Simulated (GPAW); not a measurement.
# Dielectric function and optical constants of V

Aim: the dielectric function of V, and the optical constants that follow from it.

Program: GPAW 26.7.0. Level of theory: DFT, PBE, plane-wave PAW (GPAW data sets), scalar-relativistic, RPA, optical limit. Results are calculated unless marked as measured.

## Step 1: The structure

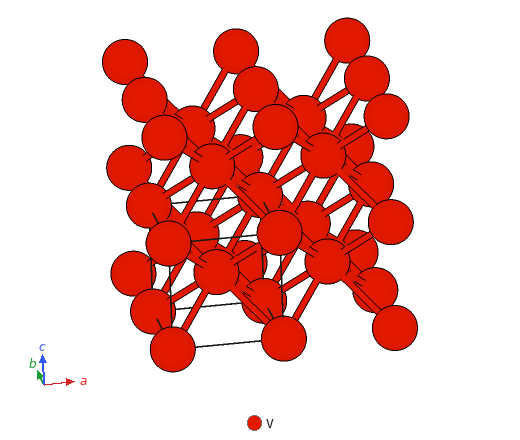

The starting structure, seen slightly off an axis (vanadium red). 2×2×2 cells are drawn. This picture shows the conventional cell, with its axes. Some periodic images of atoms are drawn too.

As a file:

```cif
data_structure
_symmetry_space_group_name_H-M 'P 1'
_symmetry_Int_Tables_number 1
_cell_length_a 2.6229
_cell_length_b 2.6229
_cell_length_c 2.6229
_cell_angle_alpha 109.471
_cell_angle_beta 109.471
_cell_angle_gamma 109.471
_cell_volume 13.89
loop_
_atom_site_label
_atom_site_type_symbol
_atom_site_fract_x
_atom_site_fract_y
_atom_site_fract_z
_atom_site_occupancy
V1 V 0.00000 0.00000 0.00000 1
```

## Step 2: Ground state

The self-consistent density comes first; it also tells whether there is a gap, which decides the occupations and the need for a Drude term.

This step: DFT, PBE, plane-wave PAW (GPAW data sets), scalar-relativistic, ground state (GPAW 26.7.0).

Contents of gs.py:

```python
from ase import Atoms
from ase.dft.bandgap import bandgap
from gpaw import GPAW, PW, FermiDirac

atoms = Atoms(['V'],
              cell=[[-1.514350000000, 1.514350000000, 1.514350000000],
                    [1.514350000000, -1.514350000000, 1.514350000000],
                    [1.514350000000, 1.514350000000, -1.514350000000]],
              scaled_positions=[[0.000000000000, 0.000000000000, 0.000000000000]],
              pbc=[True, True, True])
atoms.calc = GPAW(mode=PW(500), xc='PBE', kpts={'size': (10, 10, 10), 'gamma': True},
                  occupations=FermiDirac(0.05), maxiter=150, txt='gs.txt')
print('energy (eV)', atoms.get_potential_energy())
print('Fermi level (eV)', atoms.calc.get_fermi_level())
print('valence electrons', atoms.calc.get_number_of_electrons())
print('gap (eV)', bandgap(atoms.calc, output=None)[0])
print('direct gap (eV)', bandgap(atoms.calc, direct=True, output=None)[0])
atoms.calc.write('gs.gpw')
```

On the command line:

```bash
OMP_NUM_THREADS=1 python gs.py
```

Numbers of over 12 decimals in the logs are rounded to 6 here.

Output:

```text
__  _  _
 | _ |_)|_||  |
 |__||  | ||/\| - 26.7.0

Versions:
  Python: 3.12.14
  ASE:    3.29.0
  Numpy:  2.5.5
  Scipy:  1.18.1
  Libxc:  7.0.0

Input parameters:
  mode=PW(ecut=500.0),
  kpts=MonkhorstPack(size=(10, 10, 10), gamma=True),
  maxiter=150,
  occupations=Occupations(name='fermi-dirac', width=0.05, fixmagmom=False),
  xc=XC(name='PBE')

Diagonalizing LCAO Hamiltonian
Converting LCAO to pw mode

       V

Atoms  # Å, Bohr magnetons
|   | symbol |        x |        y |        z |    initial magnetic moments |
| 0 |      V | 0.000000 | 0.000000 | 0.000000 | ( 0.0000,  0.0000,  0.0000) |

Unit cell  # Å
| periodic |         x |         y |         z |  lengths |     angles |
|      yes | -1.514350 |  1.514350 |  1.514350 | 2.622931 | 109.471221 |
|      yes |  1.514350 | -1.514350 |  1.514350 | 2.622931 | 109.471221 |
|      yes |  1.514350 |  1.514350 | -1.514350 | 2.622931 | 109.471221 |

Number of symmetries: 48
Symmetry operations  # r_c * U_cc + t_c -> r_c
|    | kind |            matrix            |
|  0 |  σ   |  1, 1, 1,  0, 0,-1,  0,-1, 0 |
|  1 |  C4  |  1, 1, 1,  0, 0,-1, -1, 0, 0 |
|  2 |  C2  |  1, 1, 1,  0,-1, 0,  0, 0,-1 |
|  3 |  S6  |  1, 1, 1,  0,-1, 0, -1, 0, 0 |
|  4 |  S6  |  1, 1, 1, -1, 0, 0,  0, 0,-1 |
|  5 |  C4  |  1, 1, 1, -1, 0, 0,  0,-1, 0 |
|  6 |  E   |  1, 0, 0,  0, 1, 0,  0, 0, 1 |
|  7 |  σ   |  1, 0, 0,  0, 1, 0, -1,-1,-1 |
|  8 |  σ   |  1, 0, 0,  0, 0, 1,  0, 1, 0 |
|  9 |  C3  |  1, 0, 0,  0, 0, 1, -1,-1,-1 |
| 10 |  C3  |  1, 0, 0, -1,-1,-1,  0, 1, 0 |
| 11 |  σ   |  1, 0, 0, -1,-1,-1,  0, 0, 1 |
| 12 |  σ   |  0, 1, 0,  1, 0, 0,  0, 0, 1 |
| 13 |  C2  |  0, 1, 0,  1, 0, 0, -1,-1,-1 |
| 14 |  C3  |  0, 1, 0,  0, 0, 1,  1, 0, 0 |
| 15 |  S4  |  0, 1, 0,  0, 0, 1, -1,-1,-1 |
| 16 |  S4  |  0, 1, 0, -1,-1,-1,  1, 0, 0 |
| 17 |  C3  |  0, 1, 0, -1,-1,-1,  0, 0, 1 |
| 18 |  C3  |  0, 0, 1,  1, 0, 0,  0, 1, 0 |
| 19 |  S4  |  0, 0, 1,  1, 0, 0, -1,-1,-1 |
| 20 |  σ   |  0, 0, 1,  0, 1, 0,  1, 0, 0 |
| 21 |  C3  |  0, 0, 1,  0, 1, 0, -1,-1,-1 |
| 22 |  C2  |  0, 0, 1, -1,-1,-1,  1, 0, 0 |
| 23 |  S4  |  0, 0, 1, -1,-1,-1,  0, 1, 0 |
| 24 |  C4  |  0, 0,-1,  1, 1, 1,  0,-1, 0 |
| 25 |  σ   |  0, 0,-1,  1, 1, 1, -1, 0, 0 |
| 26 |  S6  |  0, 0,-1,  0,-1, 0,  1, 1, 1 |
| 27 |  C2  |  0, 0,-1,  0,-1, 0, -1, 0, 0 |
| 28 |  C4  |  0, 0,-1, -1, 0, 0,  1, 1, 1 |
| 29 |  S6  |  0, 0,-1, -1, 0, 0,  0,-1, 0 |
| 30 |  S6  |  0,-1, 0,  1, 1, 1,  0, 0,-1 |
| 31 |  C4  |  0,-1, 0,  1, 1, 1, -1, 0, 0 |
| 32 |  C4  |  0,-1, 0,  0, 0,-1,  1, 1, 1 |
| 33 |  S6  |  0,-1, 0,  0, 0,-1, -1, 0, 0 |
| 34 |  σ   |  0,-1, 0, -1, 0, 0,  1, 1, 1 |
| 35 |  C2  |  0,-1, 0, -1, 0, 0,  0, 0,-1 |
| 36 |  C2  | -1, 0, 0,  1, 1, 1,  0, 0,-1 |
| 37 |  S6  | -1, 0, 0,  1, 1, 1,  0,-1, 0 |
| 38 |  S6  | -1, 0, 0,  0, 0,-1,  1, 1, 1 |
| 39 |  C2  | -1, 0, 0,  0, 0,-1,  0,-1, 0 |
| 40 |  C2  | -1, 0, 0,  0,-1, 0,  1, 1, 1 |
| 41 |  i   | -1, 0, 0,  0,-1, 0,  0, 0,-1 |
| 42 |  S4  | -1,-1,-1,  1, 0, 0,  0, 1, 0 |
| 43 |  C3  | -1,-1,-1,  1, 0, 0,  0, 0, 1 |
| 44 |  C3  | -1,-1,-1,  0, 1, 0,  1, 0, 0 |
| 45 |  σ   | -1,-1,-1,  0, 1, 0,  0, 0, 1 |
| 46 |  S4  | -1,-1,-1,  0, 0, 1,  1, 0, 0 |
| 47 |  C2  | -1,-1,-1,  0, 0, 1,  0, 1, 0 |

BZ-sampling:
  Number of BZ points: 1000
  Number of IBZ points: 47

  Monkhorst-Pack size: [10, 10, 10]
  Monkhorst-Pack shift: [0.05, 0.05, 0.05]

K-points  # in reciprocal-cell coordinates
|     |                                coordinates |     weight |
|   0 | (  0.00000000,   0.00000000,   0.00000000) | 0.00100000 |
|   1 | (  0.10000000,   0.00000000,   0.00000000) | 0.01200000 |
|   2 | (  0.10000000,   0.10000000,  -0.10000000) | 0.00600000 |
|   3 | (  0.20000000,   0.00000000,  -0.10000000) | 0.02400000 |
|   4 | (  0.20000000,   0.00000000,   0.00000000) | 0.01200000 |
|   5 | (  0.20000000,   0.10000000,  -0.10000000) | 0.02400000 |
|   6 | (  0.20000000,   0.20000000,  -0.20000000) | 0.00600000 |
|   7 | (  0.30000000,  -0.10000000,  -0.10000000) | 0.00800000 |
|   8 | (  0.30000000,   0.00000000,  -0.10000000) | 0.04800000 |
|   9 | (  0.30000000,   0.00000000,   0.00000000) | 0.01200000 |
| ... |                                            |            |
|  46 | (  0.50000000,   0.50000000,   0.50000000) | 0.00100000 |

Plane wave coefficients: 370
Cutoff: 500.0 eV

Spin-components: 1 (collinear spins)
Bands:           12
Projectors:      6
Spin-degeneracy: 2
Datatype:        complex128

Parallelization:
  kpt:    1
  domain: 1
  band:   1

Density:
  Valence electrons: 13.0
  Components: 1
  Grid points: [14 14 14]
  Charge: 0.0  # |e|

Potential:
  Grid points: [14 14 14]

species:
  V:
    name:    Vanadium
    id:
    Z:       23.0
    valence: 13
    core:    10
    charge:  0.0  # [|e|]
    compensation charges:
      type: gauss
      rc: 0.37  # [Å]
      lmax: 2
    cutoffs:
      filter: 2.14  # [Å]
      core: 0.96  # [Å]
    projectors
    | kind |    occ | energy [eV] | rcut [Å] |
    |   3s |  2.000 |     -70.222 |    1.254 |
    |   4s |  2.000 |      -4.702 |    1.254 |
    |   3p |  6.000 |     -44.043 |    1.281 |
    |   4p |  0.000 |      -1.444 |    1.281 |
    |   3d |  3.000 |      -5.164 |    1.169 |
    |    d |        |      22.047 |    1.169 |

    Using partial waves for V as LCAO basis

Reference energy: -25820.495562  # eV

eigensolver:
  PPCG
  Converge bands: occupied
  niter=2

density mixing:
  MSR1-Mixer
  Pratt-step length: 0.05
  Maximum mixing coefficient: 0.75
  Old densities: 10
  SVD Regularization: 0.005
  Good broyden scale: 1.0
  Trust region scale: 1.0
  Backstep threshold: 4.0
  History deletion threshold: 6.0
  Fourier metric: weight=20.0, sigma=0.015

occupation numbers:
  Fermi-Dirac:
    width: 0.0500  # eV

poisson solver:
  ecut: 4000.0  # eV

xc functional:
  name: PBE with 2 nearest neighbor stencil

convergence criteria:
- Maximum [total energy] change in last 3 cyles: 0.0005 eV / valence electron
- Maximum integral of absolute [dens]ity change: 0.0001 electrons / valence electron
- Maximum integral of absolute [eigenst]ate change: 4e-08 eV^2 / valence electron
maximum number of iterations: 150

SCF iterations
|iter     |      energy | eigst |  dens |
|iter:   1||   -8.882525 | +0.46 |       |
|iter:   2||   -8.780683 | -1.91 | -1.20 |
|iter:   3||   -8.496266 | -1.30 | -1.26 |
|iter:   4||   -8.503504 | -3.48 | -2.12 |
|iter:   5||   -8.507584 | -3.90 | -2.34 |
|iter:   6||   -8.507583c| -5.98 | -3.66 |
|iter:   7||   -8.507595c| -6.59 | -3.81 |
|iter:   8||   -8.507594c| -8.54c| -4.91c|

Converged in 8 steps
SCF loop duration: 3.005 s (0.376 s/step)
Energy contributions relative to reference atoms: (reference = -25820.495562)

Energy contributions:
  Kinetic:          -3.347638
  Coulomb:           2.178380
  Zero:              0.144740
  External:          0.000000
  Xc:               -7.476287
  Entropy:          -0.013577
  Spinorbit:         0.000000
  ----------------------------
  Free energy:      -8.514382
  Extrapolated:     -8.507594

dipole moment: (-3.668628, -3.668628, -3.668628)  # |e|*Ang

Fermi level: 9.113
Eigenvalues  # (at kpt = [0.000, 0.000, 0.000])
| band index |      eig [eV] | occ [0-2] |
|          0 |       -54.686 |     2.000 |
|          1 |       -28.051 |     2.000 |
|          2 |       -28.051 |     2.000 |
|          3 |       -28.051 |     2.000 |
|          4 |         2.626 |     2.000 |
|          5 |         9.505 |     0.001 |
|          6 |         9.505 |     0.001 |
|          7 |         9.505 |     0.001 |
|          8 |        11.415 |     0.000 |
|          9 |        11.415 |     0.000 |
|         10 |        35.925 |     0.000 |
|         11 |        35.925 |     0.000 |

No gap
No difference between direct/indirect transitions

--- standard output ---
energy (eV) -8.507594
Fermi level (eV) 9.112629
valence electrons 13.0
gap (eV) 0.0
direct gap (eV) 0.0
```

Run time: 4.8 s. Hardware: 1 thread of Arm Neoverse V2, shared host; peak memory 0.12 GiB.

This run has no spin polarisation, although V can carry a moment.

Numbers from this step:

| Property | Result |
| --- | --- |
| energy | -8.508 eV |
| Fermi energy | 9.113 eV |
| electrons | 13 |

There are states at the Fermi level within the smearing, so the occupations stay smeared and the carriers get a Drude term.

## Step 3: Bands for the response

At the fixed density, many empty bands are solved on the mesh of the response, since the spectrum sums over them.

This step: DFT, PBE, plane-wave PAW (GPAW data sets), scalar-relativistic, bands at fixed density (GPAW 26.7.0).

Contents of nscf.py:

```python
from ase.dft.bandgap import bandgap
from gpaw import GPAW, FermiDirac

calc = GPAW('gs.gpw').fixed_density(kpts={'size': (20, 20, 20), 'gamma': True}, nbands=27, convergence={'bands': 21},
                                    occupations=FermiDirac(0.05), txt='nscf.txt')
print('gap (eV)', bandgap(calc, output=None)[0])
print('direct gap (eV)', bandgap(calc, direct=True, output=None)[0])
print('top band over the Fermi level (eV)', min(calc.get_eigenvalues(kpt=k)[20] for k in range(len(calc.get_ibz_k_points()))) - calc.get_fermi_level())
calc.write('full.gpw', mode='all')
```

On the command line:

```bash
OMP_NUM_THREADS=1 python nscf.py
```

Output:

```text
Diagonalizing LCAO Hamiltonian
Converting LCAO to pw mode
convergence criteria:
- Maximum integral of absolute [eigenst]ate change: 4e-08 eV^2 / valence electron
maximum number of iterations: 150

SCF iterations
|iter     |      energy | eigst |  dens |
|iter:   1||             | +2.98 |       |
|iter:   2||             | +0.73 |       |
|iter:   3||             | -1.43 |       |
|iter:   4||             | -3.78 |       |
|iter:   5||             | -5.89 |       |
|iter:   6||             | -7.50c|       |
SCF steps: 6
  __  _  _
 | _ |_)|_||  |
 |__||  | ||/\| - 26.7.0

Versions:
  Python: 3.12.14
  ASE:    3.29.0
  Numpy:  2.5.5
  Scipy:  1.18.1
  Libxc:  7.0.0

Input parameters:
  mode=PW(ecut=500.0),
  convergence={'bands': 21},
  gpts=array([14, 14, 14]),
  kpts=MonkhorstPack(size=(20, 20, 20), gamma=True),
  maxiter=150,
  nbands=27,
  occupations=Occupations(name='fermi-dirac', width=0.05, fixmagmom=False),
  parallel={},
  xc=XC(name='PBE')

--- standard output ---
gap (eV) 0.0
direct gap (eV) 0.0
top band over the Fermi level (eV) 31.243118
```

Wall time 26 s (1 thread); peak memory 0.18 GiB.

[end of part 1 of 2]

[Machine, clock and banner lines and Python warnings are left out of the logs.]

[Logs are printed without paths, hosts, clocks, repeated set-up lines and the standing remarks that a program may print on its own settings, such as how far it seeks lower states.]

[Hosts, paths, dates, database ids (printed as entryN), source tags and the programs' standing remarks are cut or masked in the printed files.]
